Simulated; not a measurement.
## Geometry relaxation, with input and output: NH$_{3}$

NH$_{3}$, computed with RKS PBE0-D4/def2-TZVP.

Figures and captions count atoms from 1; the log counts them from 0 in places.

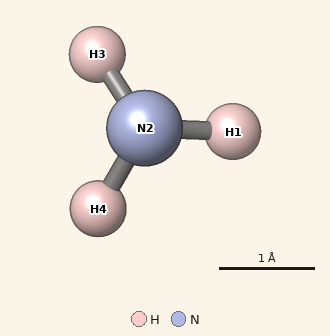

Figure 1. The starting structure (ball-and-stick view, seen on its broad side; atoms are numbered from 1 in the order of the input). Bond lengths as drawn: H–N 1.01 to 1.02 Å.

**Input file**
```yaml
crystal:
  periodic: [false, false, false]
  atoms:
    - {symbol: H, position_ang: [-1.445328, -0.177933, 0.895415]}
    - {symbol: N, position_ang: [-1.443804, -1.195841, 0.921470]}
    - {symbol: H, position_ang: [-1.454585, -1.481101, 1.892531]}
    - {symbol: H, position_ang: [-2.306197, -1.517815, 0.500669]}
basis:
  gaussian: {orbitals: def2-TZVP}
hamiltonian: {xc: pbe0, dispersion: d4}
relax: {f_tol: 0.005, max_steps: 200}
```

Run on 4 threads of Arm Neoverse V1, 23 GiB of memory available, shared host.

Launch command:
```bash
dft run in.yaml --threads 4 --pin off --events-out ev --progress --plain --max-ram 9574MiB
```

**What the program printed**
```
Functional definition: PBE0
  name "PBE0"
  cite "Adamo & Barone, J. Chem. Phys. 110, 6158 (1999) doi:10.1063/1.478522"
  cite "Perdew, Burke & Ernzerhof, Phys. Rev. Lett. 77, 3865 (1996) doi:10.1103/PhysRevLett.77.3865"
  parent pbe
  parameter a = 0.25
  parameter kappa = 0.804
  parameter beta = 0.06672455060314922
  exchange = (1 - a)*pbe_x(kappa = kappa, mu = beta*pi^2/3) + a*exact_x
  correlation = pbe_c(beta = beta)
287 factors; their error is unknown
mean field evaluation 1: about -1532.4613 eV, gradient 5.4e1 eV
mean field evaluation 2: about -1527.9959 eV, gradient 6.8e1 eV
mean field evaluation 4: about -1537.7994 eV, gradient 1.3e-1 eV
mean field evaluation 8: about -1537.7977 eV, gradient 2.2e-1 eV
mean field -1537.79774211 eV, -56.5130246660 hartree, gradient 7.0e-5 eV, S^2 0.000000; 0 other end points of the search recorded, 0 dependent functions left out
the calculation of the forces begins
reference -1537.79775846 eV, -56.5130252666 hartree; 5, 5 occupied and 44, 44 virtual orbitals, 287 factors
relax step   1: F+E_penalty+E_count = -1537.80685638 eV  Δ(F+E_penalty+E_count) = +0.000e0 eV  max|allowed force component| = 2.892e-1 eV/Å  Δτ_max = 0.0000 Å  (21 SCF iters, accepted)
these checks for a lower state are left out or cut short: starts, cluster_reference, orbital_swaps, neighbouring_geometries, increment
287 factors; their error is unknown
mean field evaluation 16: about -1537.8008 eV, gradient 3.2e-4 eV
mean field -1537.79914002 eV, -56.5130760381 hartree, gradient 8.6e-6 eV, S^2 0.000000; 0 other end points of the search recorded, 0 dependent functions left out
the calculation of the forces begins
reference -1537.79915633 eV, -56.5130766375 hartree; 5, 5 occupied and 44, 44 virtual orbitals, 287 factors
relax step   2: F+E_penalty+E_count = -1537.80824937 eV  Δ(F+E_penalty+E_count) = -1.393e-3 eV  max|allowed force component| = 5.035e-2 eV/Å  Δτ_max = 0.0064 Å  (27 SCF iters, accepted)
these checks for a lower state are left out or cut short: starts, cluster_reference, orbital_swaps, neighbouring_geometries, increment
287 factors; their error is unknown
mean field -1537.79921519 eV, -56.5130788005 hartree, gradient 8.6e-6 eV, S^2 0.000000; 0 other end points of the search recorded, 0 dependent functions left out
the calculation of the forces begins
reference -1537.79923146 eV, -56.5130793985 hartree; 5, 5 occupied and 44, 44 virtual orbitals, 287 factors
relax step   3: F+E_penalty+E_count = -1537.80833886 eV  Δ(F+E_penalty+E_count) = -8.948e-5 eV  max|allowed force component| = 6.620e-2 eV/Å  Δτ_max = 0.0053 Å  (26 SCF iters, accepted)
these checks for a lower state are left out or cut short: starts, cluster_reference, orbital_swaps, neighbouring_geometries, increment
287 factors; their error is unknown
mean field evaluation 32: about -1537.7993 eV, gradient 4.9e-5 eV
mean field -1537.79931147 eV, -56.5130823389 hartree, gradient 8.6e-6 eV, S^2 0.000000; 0 other end points of the search recorded, 0 dependent functions left out
the calculation of the forces begins
reference -1537.79932775 eV, -56.5130829372 hartree; 5, 5 occupied and 44, 44 virtual orbitals, 287 factors
relax step   4: F+E_penalty+E_count = -1537.80842726 eV  Δ(F+E_penalty+E_count) = -8.840e-5 eV  max|allowed force component| = 2.927e-4 eV/Å  Δτ_max = 0.0015 Å  (25 SCF iters, accepted)
```

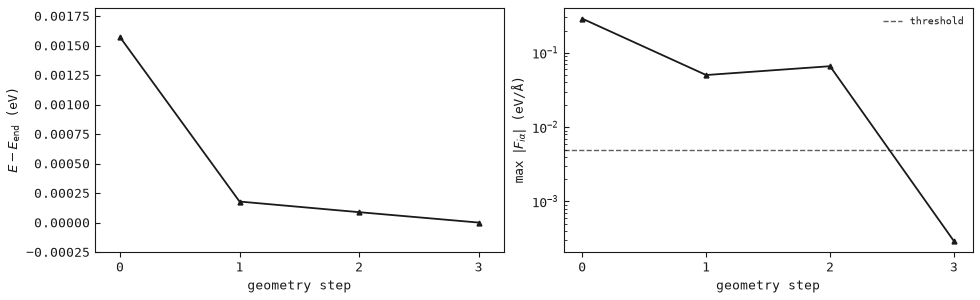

Figure 2. Progress of the relaxation, step by step (the first geometry is step 0 here and step 1 in the log). The largest move after the best rigid fit is that of H1, 0.009 Å. Largest moves by element: H 0.009 Å, N 0.007 Å. Among the contacts that change: H1–N2 1.018 → 1.013 Å. The energy falls by 0.002 eV in 3 geometry steps. Largest force component: 0.29 eV/Å at the start, 0.00029 eV/Å at the end. (Atoms are counted from 1 in the order of the input.)

```
287 factors; their error is unknown
mean field -1537.79931147 eV, -56.5130823389 hartree, gradient 8.6e-6 eV, S^2 0.000000; 1 other end points of the search recorded, 0 dependent functions left out
the calculation of the forces begins
reference -1537.79932775 eV, -56.5130829372 hartree; 5, 5 occupied and 44, 44 virtual orbitals, 287 factors
Total energy: -1537.80844354 eV, -56.5134179360 hartree
Atom 0 at    -1.449747    -0.185458     0.898371 Å, force    -0.000091    -0.000293     0.000095 eV/Å
Atom 1 at    -1.438045    -1.197776     0.917965 Å, force    -0.000218    -0.000149     0.000060 eV/Å
Atom 2 at    -1.456176    -1.476379     1.891289 Å, force     0.000080     0.000228    -0.000176 eV/Å
Atom 3 at    -2.305946    -1.513076     0.502460 Å, force     0.000229     0.000214     0.000020 eV/Å
Dipole moment:    -0.280820     0.130890     0.168363 e Å
```

**Trajectory as extended XYZ (Å, eV, eV/Å), 4 frames, from step=1 to step=4**
```
4
Properties=species:S:1:pos:R:3:forces:R:3 step=1 energy=-1537.80686
H    -1.4453   -0.1779    0.8954   -0.0448  -0.2892   0.0359
N    -1.4438   -1.1958    0.9215    0.0684   0.1995  -0.0483
H    -1.4546   -1.4811    1.8925   -0.0164   0.0451  -0.0011
H    -2.3062   -1.5178    0.5007   -0.0072   0.0447   0.0135
4
Properties=species:S:1:pos:R:3:forces:R:3 step=2 energy=-1537.80825
H    -1.4480   -0.1835    0.8972   -0.0178  -0.0503   0.0126
N    -1.4411   -1.1965    0.9198    0.0461   0.0276  -0.0295
H    -1.4551   -1.4780    1.8917   -0.0104   0.0117   0.0146
H    -2.3058   -1.5147    0.5014   -0.0178   0.0111   0.0023
4
Properties=species:S:1:pos:R:3:forces:R:3 step=3 energy=-1537.80834
H    -1.4499   -0.1845    0.8985    0.0015  -0.0662   0.0007
N    -1.4369   -1.1984    0.9173   -0.0356   0.0451   0.0210
H    -1.4566   -1.4765    1.8916    0.0045   0.0100  -0.0314
H    -2.3065   -1.5132    0.5027    0.0295   0.0111   0.0097
4
Properties=species:S:1:pos:R:3:forces:R:3 step=4 energy=-1537.80843
H    -1.4497   -0.1855    0.8984   -0.0001  -0.0003   0.0001
N    -1.4380   -1.1978    0.9180   -0.0002  -0.0001   0.0001
H    -1.4562   -1.4764    1.8913    0.0001   0.0002  -0.0002
H    -2.3059   -1.5131    0.5025    0.0002   0.0002   0.0000
```

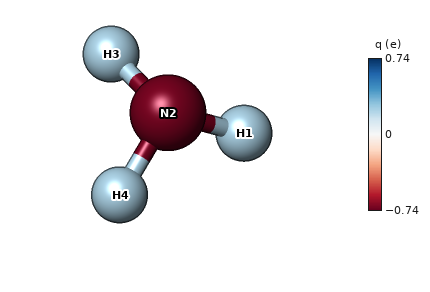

Figure 3. Mulliken charges, as the colour of each atom (ball-and-stick view, seen at a tilt; atoms are numbered from 1 in the order of the input; Mulliken charges depend strongly on the basis). By element: H +0.23 and N −0.70 e.

**Key numbers**

- outcome: converged
- total energy: −1537.8084 eV
- mean-field energy: −1537.7993 eV
- dispersion energy: −0.0091 eV
- SCF solution under orbital rotations: stable
- largest force (length of the vector) at the end: under 0.001 eV/Å
- dipole moment: 1.69 D
- wall time: 0.85 s (CPU time 2.4 s)
- peak memory: 0.5 GiB
